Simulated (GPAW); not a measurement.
# Local fields in the dielectric function of MgSe (Fm-3m)

Aim: the dielectric function of MgSe (Fm-3m), with and without local fields.

Program: GPAW 26.7.0. Level of theory: PBE and many-body steps on it, plane waves. Results are calculated unless marked as measured.

The database entry behind the starting cell differs from later determinations by our own check (0.1 to 0.3 % short, probably kX units), so it need not match the best structure at ambient conditions.

## Step 1: The structure

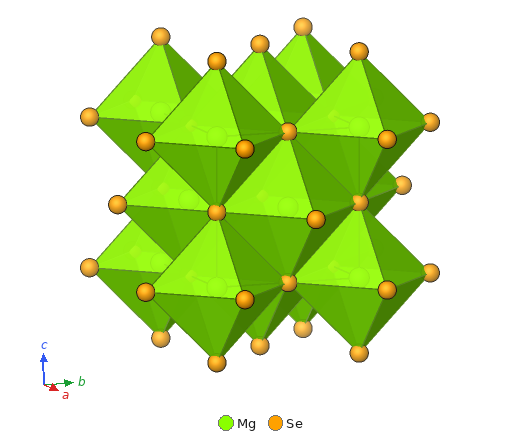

The starting structure, seen slightly off an axis (magnesium green, selenium orange). This picture shows the conventional cell, with its axes. Some periodic images of atoms are drawn too.

Coordinates:

```cif
data_structure
_symmetry_space_group_name_H-M 'P 1'
_symmetry_Int_Tables_number 1
_cell_length_a 3.8544
_cell_length_b 3.8544
_cell_length_c 3.8544
_cell_angle_alpha 60.000
_cell_angle_beta 60.000
_cell_angle_gamma 60.000
_cell_volume 40.49
loop_
_atom_site_label
_atom_site_type_symbol
_atom_site_fract_x
_atom_site_fract_y
_atom_site_fract_z
_atom_site_occupancy
Mg1 Mg 0.00000 0.00000 0.00000 1
Se2 Se 0.50000 0.50000 0.50000 1
```

The cell and positions come from the Crystallography Open Database and are kept as given unless a step says otherwise.

## Step 2: Empty states on the mesh, 8×8×8 mesh, 53 bands

This step: GPAW 26.7.0; DFT, PBE, plane waves, PAW.

The sums over transitions need many empty states on a uniform mesh; this step solves for them.

run.py reads:

```python
import json
import numpy as np
from gpaw.mpi import world
from gpaw import GPAW

calc = GPAW('gs.gpw').fixed_density(kpts={'size': (8, 8, 8), 'gamma': True},
    nbands=61,
    convergence={'bands': 53},
    txt='nscf.txt')
calc.write('full.gpw', mode='all')
res = {}
kpts = calc.get_ibz_k_points()
res['kpts'] = kpts
res['eigenvalues'] = [calc.get_eigenvalues(kpt=k) for k in range(len(kpts))]
res['n_electrons'] = calc.get_number_of_electrons()

if world.rank == 0:
    with open('result.json', 'w') as f:
        json.dump(res, f, default=lambda x: x.tolist())
```

Launch:

```
mpirun -n 4 gpaw python run.py
```

Numbers of over 12 decimals in the logs are rounded to 6 here.

The log of the run:

```text
Diagonalizing LCAO Hamiltonian
Converting LCAO to pw mode
convergence criteria:
- Maximum integral of absolute [eigenst]ate change: 4e-08 eV^2 / valence electron
maximum number of iterations: 100

SCF iterations
|iter     |     time |      energy | eigst |  dens |
|iter:   1|  |             | +3.95 |       |
|iter:   2|  |             | +2.70 |       |
|iter:   3|  |             | +1.44 |       |
[...]
|iter:   9|  |             | -5.77 |       |
|iter:  10|  |             | -6.96 |       |
|iter:  11|  |             | -7.50c|       |
SCF steps: 11
  __  _  _
 | _ |_)|_||  |
 |__||  | ||/\| - 26.7.0

Input parameters:
  mode=PW(ecut=450.000000),
  convergence={'bands': 53},
  gpts=array([20, 20, 20]),
  kpts=MonkhorstPack(size=(8, 8, 8), gamma=True),
  maxiter=100,
  nbands=61,
  occupations=Occupations(name='fermi-dirac', width=0.001, fixmagmom=False),
  parallel={},
  xc=XC(name='PBE')
# Writing to full.gpw (mode='all')
  [... matrices ...]

timing:  # [seconds]
  Total: 0.030  # ━━━━━━━━━━━━━━━━━━━━━━━━━━━━━━━━━━━━━━━━━━━━━━━━━━━━━━━━━━━
```

The job ended after 8.7 s (4 MPI ranks of Arm Neoverse V2, shared host; peak memory 0.65 GiB).

Numbers from this step:

- gap: 1.822 eV
- k of the valence top: 0, 0, 0
- k of the conduction bottom: 0.5, 0.5, 0
- least direct gap: 2.622 eV
- k points computed: 29
- lowest point of the top converged band, above the valence top: 49.91 eV

On this mesh the gap is 1.822 eV.

## Step 3: RPA response

The response function is computed on a frequency grid, with local fields up to the given cutoff.

This step: linear response, RPA, on PBE, plane waves, PAW.

run.py reads:

```python
import json
import numpy as np
from gpaw.mpi import world
from gpaw.response.df import DielectricFunction

df = DielectricFunction('full.gpw',
    ecut=50,
    nbands=53,
    eta=0.2,
    frequencies={'type': 'nonlinear', 'domega0': 0.05, 'omega2': 10.0},
    intraband=False,
    txt='df.txt')
res = {'optical': {}, 'eels': []}
for d in 'x':
    y0, y = df.get_dielectric_function(direction=d, xc='RPA', filename=None)
    res['optical'][d] = [y0.real, y0.imag, y.real, y.imag]
res['w'] = df.get_frequencies()
for q_c in [[0.125, 0, 0], [0.25, 0, 0], [0.5, 0, 0], [0.75, 0, 0], [1.25, 0, 0]]:
    res['eels'].append(df.get_eels_spectrum(q_c=q_c, xc='RPA', filename=None))

if world.rank == 0:
    with open('result.json', 'w') as f:
        json.dump(res, f, default=lambda x: x.tolist())
```

Launch:

```
mpirun -n 4 gpaw python run.py
```

The log of the run:

```text
Using integrator: PointIntegrator
NonLinearFrequencyDescriptor(from 0.000 to 131.609 eV, 409 points)
Nonperiodic BCs:  [False False False]
Using integrator: PointIntegrator
NonLinearFrequencyDescriptor(from 0.000 to 131.609 eV, 409 points)
Nonperiodic BCs:  [False False False]

Calculating chi0 body with:
    Ground state adapter containing:
    Number of spins: 1
    Number of kpoints: 512
    Number of irreducible kpoints: 29
    Number of completely occupied states: 8
    Number of partially occupied states: 8
    Occupied states memory: 0.9765625 M / cpu

    Linear response parametrization:
    q_c: [0.0, 0.0, 0.0]
    Number of frequency points: 409
    Planewave cutoff: 50.0
    Number of bands: 53
    Number of planewaves: 27
    Broadening (eta): 0.2
    comm.size: 4
    kncomm.size: 4
    blockcomm.size: 1

    Memory estimate of potentially large arrays:
        chi0_wGG: 4.549576 M / cpu
Integrating chi0 body.

Symmetries of q_c:
    Direct symmetries (Uq -> q): 48
    Indirect symmetries (TUq -> q): 0
In total 48 allowed symmetries.

  [... matrices ...]
29 groups of equivalent kpoints. 94.3359375% reduction.

Integral kind: spectral function

Calculating chi0 optical extensions with:
    Ground state adapter containing:
    Number of spins: 1
    Number of kpoints: 512
    Number of irreducible kpoints: 29
    Number of completely occupied states: 8
    Number of partially occupied states: 8
    Occupied states memory: 0.9765625 M / cpu

    Linear response parametrization:
    Number of frequency points: 409
    Planewave cutoff: 50.0
    Number of bands: 53
    Number of planewaves: 27
    Broadening (eta): 0.2
Integrating chi0 head and wings.

Symmetries of q_c:
    Direct symmetries (Uq -> q): 48
    Indirect symmetries (TUq -> q): 0
In total 48 allowed symmetries.

  [... matrices ...]
29 groups of equivalent kpoints. 94.3359375% reduction.

Integral kind: spectral function wings

Calculating chi0 body with:
    Ground state adapter containing:
    Number of spins: 1
    Number of kpoints: 512
    Number of irreducible kpoints: 29
    Number of completely occupied states: 8
    Number of partially occupied states: 8
    Occupied states memory: 0.9765625 M / cpu

    Linear response parametrization:
    q_c: [0.125, 0.0, 0.0]
    Number of frequency points: 409
    Planewave cutoff: 50.0
    Number of bands: 53
    Number of planewaves: 30
    Broadening (eta): 0.2
    comm.size: 4
    kncomm.size: 4
    blockcomm.size: 1

    Memory estimate of potentially large arrays:
        chi0_wGG: 5.616760 M / cpu
Integrating chi0 body.

Symmetries of q_c:
    Direct symmetries (Uq -> q): 6
    Indirect symmetries (TUq -> q): 0
In total 6 allowed symmetries.

  [... matrices ...]
120 groups of equivalent kpoints. 76.5625% reduction.

Integral kind: spectral function

[... 4 further calls ...]
```

Run time: 8.6 s. Hardware: 4 MPI ranks; peak memory 0.94 GiB; 34 s of CPU time.

This step gave:

* ε at zero frequency: 6.202
* the same without local fields: 7.161

The static value is 6.20.

The ε₂ has structure finer than the step of the table below, so its rows give means over 2.5 eV, whole bins alone (the curve runs from 0 to 39.8 eV). Peaks (eV: height): xx, no local fields 5.20: 16.2, 6.80: 14.1; xx, local fields 5.40: 13.2, 7.00: 9.25.

RPA, broadening 0.2 eV. The ε₂ by photon energy; means over each step:

```csv
photon energy (eV),"xx, no local fields","xx, local fields"
2.5,1.06,0.918
5.0,10.1,8.18
7.5,7.62,6.08
10.0,2.33,2.56
12.5,0.788,1.08
15.0,0.365,0.424
17.5,0.277,0.299
20.0,0.256,0.272
22.5,0.145,0.222
25.0,0.0936,0.163
27.5,0.0693,0.152
30.0,0.0495,0.130
32.5,0.0352,0.103
35.0,0.0214,0.0748
37.5,0.0162,0.0484
```

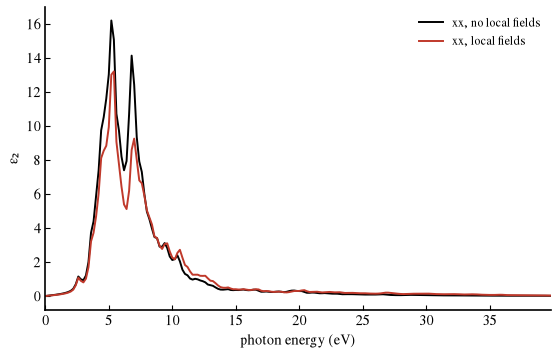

ε₂ against photon energy.

Optical limit, local fields. Loss function, xx against energy loss; read off at these points:

```csv
energy loss (eV),"loss function, xx"
0.0,0
2.0,0.00517
4.0,0.0344
6.0,0.155
8.0,0.164
10.0,0.317
12.0,0.504
14.0,1.00
16.0,2.78
17.0,3.05
18.0,2.09
20.0,1.04
20.6,1.30
22.0,0.733
24.0,0.555
26.0,0.331
28.0,0.284
30.0,0.290
32.0,0.203
34.0,0.176
36.0,0.128
38.0,0.0750
```

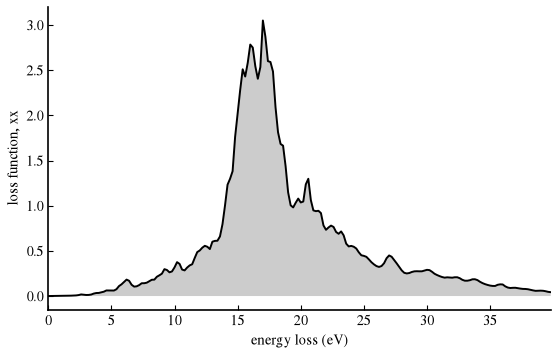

Loss function, xx, plotted against energy loss.

The -Im 1/eps(q) has structure finer than the step of the table below, so its rows give means over 2.5 eV, whole bins alone (the curve runs from 0 to 39.8 eV). Peaks (eV: height): q = 0.250 1/A 15.80: 2.73, 17.20: 2.77; q = 0.499 1/A 15.40: 2.24; q = 0.998 1/A 14.60: 0.869, 22.80: 1.58; q = 1.497 1/A 23.60: 1.03; q = 2.496 1/A 10.40: 0.128, 23.40: 0.251, 34.60: 0.369.

RPA, local fields; q along the first reciprocal vector. Table of -Im 1/eps(q) by energy loss; means over each step:

```csv
energy loss (eV),q = 0.250 1/A,q = 0.499 1/A,q = 0.998 1/A,q = 1.497 1/A,q = 2.496 1/A
2.5,0.00629,0.00451,0.00292,0.00220,0.00269
5.0,0.0599,0.0405,0.0168,0.0205,0.0294
7.5,0.157,0.121,0.0767,0.0944,0.0773
10.0,0.273,0.267,0.202,0.181,0.112
12.5,0.530,0.490,0.404,0.251,0.103
15.0,1.76,1.51,0.747,0.302,0.100
17.5,2.24,1.74,0.854,0.383,0.119
20.0,1.24,1.45,1.08,0.518,0.170
22.5,0.834,1.06,1.48,0.827,0.222
25.0,0.489,0.581,1.03,0.939,0.213
27.5,0.355,0.369,0.518,0.792,0.244
30.0,0.232,0.224,0.321,0.611,0.286
32.5,0.149,0.148,0.205,0.447,0.292
35.0,0.104,0.112,0.165,0.347,0.343
37.5,0.0574,0.0604,0.0839,0.174,0.318
```

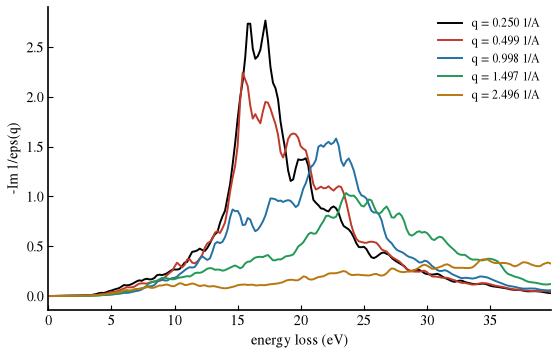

-Im 1/eps(q), plotted against energy loss.

## Step 4: ALDA response

This step: linear response, ALDA, on PBE, plane waves, PAW.

run.py: that of step 3 with these lines changed.

```diff
@@ -14,7 +14,7 @@
 for d in 'x':
-    y0, y = df.get_dielectric_function(direction=d, xc='RPA', filename=None)
+    y0, y = df.get_dielectric_function(direction=d, xc='ALDA', filename=None)
     res['optical'][d] = [y0.real, y0.imag, y.real, y.imag]
 res['w'] = df.get_frequencies()
-for q_c in [[0.125, 0, 0], [0.25, 0, 0], [0.5, 0, 0], [0.75, 0, 0], [1.25, 0, 0]]:
-    res['eels'].append(df.get_eels_spectrum(q_c=q_c, xc='RPA', filename=None))
+for q_c in [[0.5, 0, 0]]:
+    res['eels'].append(df.get_eels_spectrum(q_c=q_c, xc='ALDA', filename=None))
```

Launch:

```
mpirun -n 4 gpaw python run.py
```

The log of the run:

```text
Using integrator: PointIntegrator
NonLinearFrequencyDescriptor(from 0.000 to 131.609 eV, 409 points)
Nonperiodic BCs:  [False False False]
Using integrator: PointIntegrator
NonLinearFrequencyDescriptor(from 0.000 to 131.609 eV, 409 points)
Nonperiodic BCs:  [False False False]

Calculating chi0 body with:
    Ground state adapter containing:
    Number of spins: 1
    Number of kpoints: 512
    Number of irreducible kpoints: 29
    Number of completely occupied states: 8
    Number of partially occupied states: 8
    Occupied states memory: 0.9765625 M / cpu

    Linear response parametrization:
    q_c: [0.0, 0.0, 0.0]
    Number of frequency points: 409
    Planewave cutoff: 50.0
    Number of bands: 53
    Number of planewaves: 27
    Broadening (eta): 0.2
    comm.size: 4
    kncomm.size: 4
    blockcomm.size: 1

    Memory estimate of potentially large arrays:
        chi0_wGG: 4.549576 M / cpu
Integrating chi0 body.

Symmetries of q_c:
    Direct symmetries (Uq -> q): 48
    Indirect symmetries (TUq -> q): 0
In total 48 allowed symmetries.

  [... matrices ...]
29 groups of equivalent kpoints. 94.3359375% reduction.

Integral kind: spectral function

Calculating chi0 optical extensions with:
    Ground state adapter containing:
    Number of spins: 1
    Number of kpoints: 512
    Number of irreducible kpoints: 29
    Number of completely occupied states: 8
    Number of partially occupied states: 8
    Occupied states memory: 0.9765625 M / cpu

    Linear response parametrization:
    Number of frequency points: 409
    Planewave cutoff: 50.0
    Number of bands: 53
    Number of planewaves: 27
    Broadening (eta): 0.2
Integrating chi0 head and wings.

Symmetries of q_c:
    Direct symmetries (Uq -> q): 48
    Indirect symmetries (TUq -> q): 0
[...]
(0,0)   1.00000000  0.99989330  yes
      (1,-1)  0.00000000  0.00000000  yes
      (1,0)   0.00000000  0.00000000  yes
[...]
In total: 1.000000 of the surface norm square is covered on average
      In total: 1.000000 of the surface norm square could be covered on average

    RSHE of atom 1
      (l,m)   max weight  avg weight  included
[...]
In total: 1.000000 of the surface norm square is covered on average
      In total: 1.000000 of the surface norm square could be covered on average

  [... matrices ...]

Calculating chi0 body with:
    Ground state adapter containing:
    Number of spins: 1
    Number of kpoints: 512
    Number of irreducible kpoints: 29
    Number of completely occupied states: 8
    Number of partially occupied states: 8
    Occupied states memory: 0.9765625 M / cpu

    Linear response parametrization:
    q_c: [0.5, 0.0, 0.0]
    Number of frequency points: 409
    Planewave cutoff: 50.0
    Number of bands: 53
    Number of planewaves: 34
    Broadening (eta): 0.2
    comm.size: 4
    kncomm.size: 4
    blockcomm.size: 1

    Memory estimate of potentially large arrays:
        chi0_wGG: 7.214417 M / cpu
Integrating chi0 body.

Symmetries of q_c:
    Direct symmetries (Uq -> q): 12
    Indirect symmetries (TUq -> q): 0
In total 12 allowed symmetries.

  [... matrices ...]
65 groups of equivalent kpoints. 87.3046875% reduction.

Integral kind: spectral function

Calculating ALDA kernel
Calculating f(G)
    Calculating PAW corrections

    RSHE of atom 0
      (l,m)   max weight  avg weight  included
[...]
[... further lines of this kind ...]
      In total: 1.000000 of the surface norm square is covered on average
      In total: 1.000000 of the surface norm square could be covered on average

    RSHE of atom 1
      (l,m)   max weight  avg weight  included
[...]
(4,-2)  0.00000000  0.00000000  yes
      (4,-1)  0.00000000  0.00000000  yes
      In total: 1.000000 of the surface norm square is covered on average
      In total: 1.000000 of the surface norm square could be covered on average
```

Run time: 4.6 s. Hardware: 4 MPI ranks; peak memory 0.95 GiB; 18 s of CPU time.

This step gave:

- ε at zero frequency: 6.492
- the same without local fields: 7.161

The static value is 6.49.

## Step 5: RPA response, local-field cutoff (8×8×8 mesh, 53 bands, screening to 100 eV, broadening 0.2 eV)

This step: linear response, RPA, on PBE, plane waves, PAW.

run.py: that of step 4 with these lines changed.

```diff
@@ -6,3 +6,3 @@
 df = DielectricFunction('full.gpw',
-    ecut=50,
+    ecut=100,
     nbands=53,
@@ -14,3 +14,3 @@
 for d in 'x':
-    y0, y = df.get_dielectric_function(direction=d, xc='ALDA', filename=None)
+    y0, y = df.get_dielectric_function(direction=d, xc='RPA', filename=None)
     res['optical'][d] = [y0.real, y0.imag, y.real, y.imag]
@@ -18,3 +18,3 @@
 for q_c in [[0.5, 0, 0]]:
-    res['eels'].append(df.get_eels_spectrum(q_c=q_c, xc='ALDA', filename=None))
+    res['eels'].append(df.get_eels_spectrum(q_c=q_c, xc='RPA', filename=None))
```

Launch:

```
mpirun -n 4 gpaw python run.py
```

The log of the run:

```text
Using integrator: PointIntegrator
NonLinearFrequencyDescriptor(from 0.000 to 131.609 eV, 409 points)
Nonperiodic BCs:  [False False False]
Using integrator: PointIntegrator
NonLinearFrequencyDescriptor(from 0.000 to 131.609 eV, 409 points)
Nonperiodic BCs:  [False False False]

Calculating chi0 body with:
    Ground state adapter containing:
    Number of spins: 1
    Number of kpoints: 512
    Number of irreducible kpoints: 29
    Number of completely occupied states: 8
    Number of partially occupied states: 8
    Occupied states memory: 0.9765625 M / cpu

    Linear response parametrization:
    q_c: [0.0, 0.0, 0.0]
    Number of frequency points: 409
    Planewave cutoff: 100.0
    Number of bands: 53
    Number of planewaves: 89
    Broadening (eta): 0.2
    comm.size: 4
    kncomm.size: 4
    blockcomm.size: 1

    Memory estimate of potentially large arrays:
        chi0_wGG: 49.433731 M / cpu
Integrating chi0 body.

Symmetries of q_c:
    Direct symmetries (Uq -> q): 48
    Indirect symmetries (TUq -> q): 0
In total 48 allowed symmetries.

  [... matrices ...]
29 groups of equivalent kpoints. 94.3359375% reduction.

Integral kind: spectral function

Calculating chi0 optical extensions with:
    Ground state adapter containing:
    Number of spins: 1
    Number of kpoints: 512
    Number of irreducible kpoints: 29
    Number of completely occupied states: 8
    Number of partially occupied states: 8
    Occupied states memory: 0.9765625 M / cpu

    Linear response parametrization:
    Number of frequency points: 409
    Planewave cutoff: 100.0
    Number of bands: 53
    Number of planewaves: 89
    Broadening (eta): 0.2
Integrating chi0 head and wings.

Symmetries of q_c:
    Direct symmetries (Uq -> q): 48
    Indirect symmetries (TUq -> q): 0
In total 48 allowed symmetries.

  [... matrices ...]
29 groups of equivalent kpoints. 94.3359375% reduction.

Integral kind: spectral function wings

Calculating chi0 body with:
    Ground state adapter containing:
    Number of spins: 1
    Number of kpoints: 512
    Number of irreducible kpoints: 29
    Number of completely occupied states: 8
    Number of partially occupied states: 8
    Occupied states memory: 0.9765625 M / cpu

    Linear response parametrization:
    q_c: [0.5, 0.0, 0.0]
    Number of frequency points: 409
    Planewave cutoff: 100.0
    Number of bands: 53
    Number of planewaves: 90
    Broadening (eta): 0.2
    comm.size: 4
    kncomm.size: 4
    blockcomm.size: 1

    Memory estimate of potentially large arrays:
        chi0_wGG: 50.550842 M / cpu
Integrating chi0 body.

Symmetries of q_c:
    Direct symmetries (Uq -> q): 12
    Indirect symmetries (TUq -> q): 0
In total 12 allowed symmetries.

  [... matrices ...]
65 groups of equivalent kpoints. 87.3046875% reduction.

Integral kind: spectral function
```

Wall time 5.7 s (4 MPI ranks); peak memory 1.1 GiB.

Numbers from this step:

```yaml
eps_at_zero_frequency: 6.122
the_same_without_local_fields: 7.161
```

The static value is 6.12.

The ε₂ has structure finer than the step of the table below, so its rows give means over 2 eV, whole bins alone (the curve runs from 0 to 39.8 eV). Peaks (eV: height): xx, no local fields 5.2: 16.2, 6.8: 14.1; xx, local fields 5.4: 13.3, 7.0: 9.33.

RPA, broadening 0.2 eV. Table of ε₂ by photon energy; means over each step:

```csv
photon energy (eV),"xx, no local fields","xx, local fields"
2,0.476,0.411
4,6.34,4.88
6,11.3,8.39
8,5.85,5.47
10,2.35,2.60
12,0.944,1.31
14,0.427,0.584
16,0.350,0.385
18,0.250,0.264
20,0.266,0.286
22,0.164,0.235
24,0.106,0.186
26,0.0892,0.160
28,0.0598,0.140
30,0.0491,0.131
32,0.0364,0.105
34,0.0259,0.0861
36,0.0192,0.0641
38,0.0158,0.0452
```

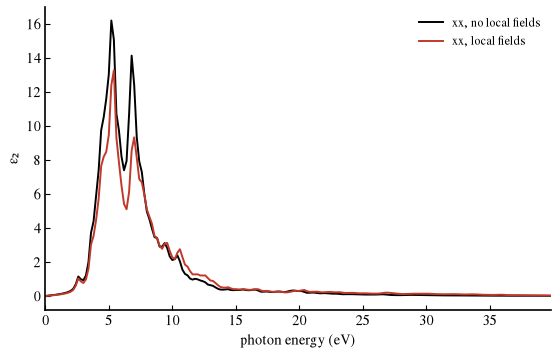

ε₂ against photon energy.

## Step 6: RPA response, fewer bands (8×8×8 mesh, 10 bands, screening to 50 eV, broadening 0.2 eV)

run.py: that of step 5 with these lines changed.

```diff
@@ -6,4 +6,4 @@
 df = DielectricFunction('full.gpw',
-    ecut=100,
-    nbands=53,
+    ecut=50,
+    nbands=10,
     eta=0.2,
@@ -17,3 +17,3 @@
 res['w'] = df.get_frequencies()
-for q_c in [[0.5, 0, 0]]:
+for q_c in []:
     res['eels'].append(df.get_eels_spectrum(q_c=q_c, xc='RPA', filename=None))
```

Launch:

```
mpirun -n 4 gpaw python run.py
```

The log of the run:

```text
Using integrator: PointIntegrator
NonLinearFrequencyDescriptor(from 0.000 to 82.956 eV, 375 points)
Nonperiodic BCs:  [False False False]
Using integrator: PointIntegrator
NonLinearFrequencyDescriptor(from 0.000 to 82.956 eV, 375 points)
Nonperiodic BCs:  [False False False]

Calculating chi0 body with:
    Ground state adapter containing:
    Number of spins: 1
    Number of kpoints: 512
    Number of irreducible kpoints: 29
    Number of completely occupied states: 8
    Number of partially occupied states: 8
    Occupied states memory: 0.9765625 M / cpu

[...]
Ground state adapter containing:
    Number of spins: 1
    Number of kpoints: 512
    Number of irreducible kpoints: 29
    Number of completely occupied states: 8
    Number of partially occupied states: 8
    Occupied states memory: 0.9765625 M / cpu

    Linear response parametrization:
    Number of frequency points: 375
    Planewave cutoff: 50.0
    Number of bands: 10
    Number of planewaves: 27
    Broadening (eta): 0.2
Integrating chi0 head and wings.

Symmetries of q_c:
    Direct symmetries (Uq -> q): 48
    Indirect symmetries (TUq -> q): 0
In total 48 allowed symmetries.

  [... matrices ...]
29 groups of equivalent kpoints. 94.3359375% reduction.

Integral kind: spectral function wings
```

Elapsed: 2.8 s, on 4 MPI ranks; peak memory 0.6 GiB; 11 s of CPU time.

Numbers from this step:

- ε at zero frequency: 5.647
- the same without local fields: 6.170

(Part 1 of 2 ends here.)

[Paths, hosts, dates, memory and timing lines, banners, echoed tables and standing remarks are left out of the program output.]

[Logs are printed without paths, hosts, clocks, repeated set-up lines and the standing remarks that a program may print on its own settings, such as how far it seeks lower states.]

[Runs of the session that timed out or met a known fault of the program may be left out.]

[Hosts, paths, dates, database ids (printed as entryN), source tags and the programs' standing remarks are cut or masked in the printed files.]
